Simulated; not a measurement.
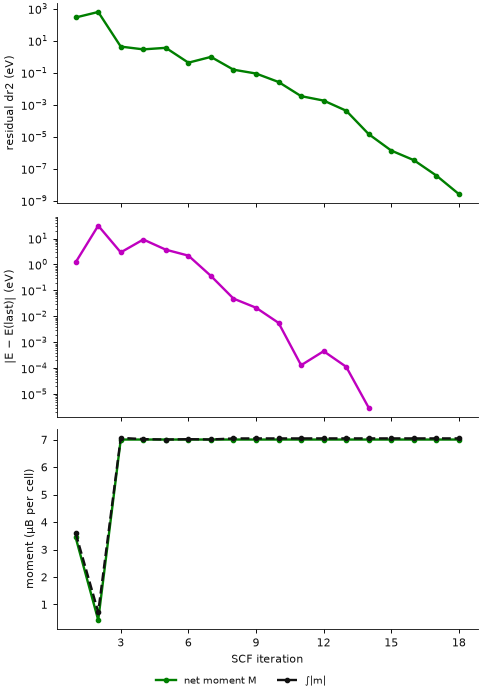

The plot shows the SCF iterations of a calculation: density residual dr2, distance of the Harris–Foulkes energy from its last value, magnetic moments. Energy differences below 3 × 10⁻⁶ eV aren't drawn. dr2 is the charge part; the magnetisation has a residual of its own.

GdBi₂BrO₄ (8 atoms in the cell), run with an electronic-structure code.

```
crystal:
  lattice:
    - [3.8882099713, 0.0, 0.0]
    - [0.0, 3.8882099713, 0.0]
    - [0.0, 0.0, 9.1296632568]
  atoms:
    - { symbol: Gd, position: [0.0, 0.0, 0.0], spin: 7.55 }
    - { symbol: Bi, position: [0.5, 0.5, 0.7260219884] }
    - { symbol: Bi, position: [0.5, 0.5, 0.2739780116] }
    - { symbol: Br, position: [0.0, 0.0, 0.5] }
    - { symbol: O, position: [0.5, 0.0, 0.8466131683] }
    - { symbol: O, position: [0.0, 0.5, 0.8466131683] }
    - { symbol: O, position: [0.5, 0.0, 0.1533868317] }
    - { symbol: O, position: [0.0, 0.5, 0.1533868317] }
basis:
  ecutwfc: 420
  ecutrho_ratio: 2
kpoints:
  mp_grid: { grid: [6, 6, 4] }
hamiltonian:
  xc: pbesol
  hubbard: { sites: [{ species: Gd, l: f, u_eff: 3.0 }] }
scf:
  occupations: { method: gaussian, width: 0.02 }
  lower_state_search: "off"
  max_iter: 50
output:
  forces: true
  eigenvalues: true
  stress: true
magnetization:
  spin_polarized: true
```

Launched with:
```bash
dft run input.yaml --threads 8 --pin off --max-ram 14336MiB --backend cpu --events-out ev --progress --plain --runs-dir out
```

### How did this run end?

The run converged; it took 18 iterations. The residual falls unevenly and jumps up by a factor of two or more twice on the way down. The program keeps the magnetisation out of the quasi-Newton mixer until iteration 5 and then restarts the mixer with it.

### Read the residual at the first and at the last step drawn.

It starts near 300 and ends near 3 × 10⁻⁹ eV.

### How do the moments develop?

The net moment goes from 3.4 to 7.0 μB per cell, with excursions between 0.4 and 7.0 on the way. ∫|m| ends at 7.0 μB.

### Is anything amiss with this input?

The input holds an odd setting (a density cutoff under four times that of the waves). The SCF closed; whether the result suffers can't be told from this run alone.

Time and hardware: the run behind this (8 atoms in its input) took 12 s of wall time on 8 threads of Arm Neoverse V1, with a peak memory of 1.1 GiB. The host was shared, and the program was a development build.
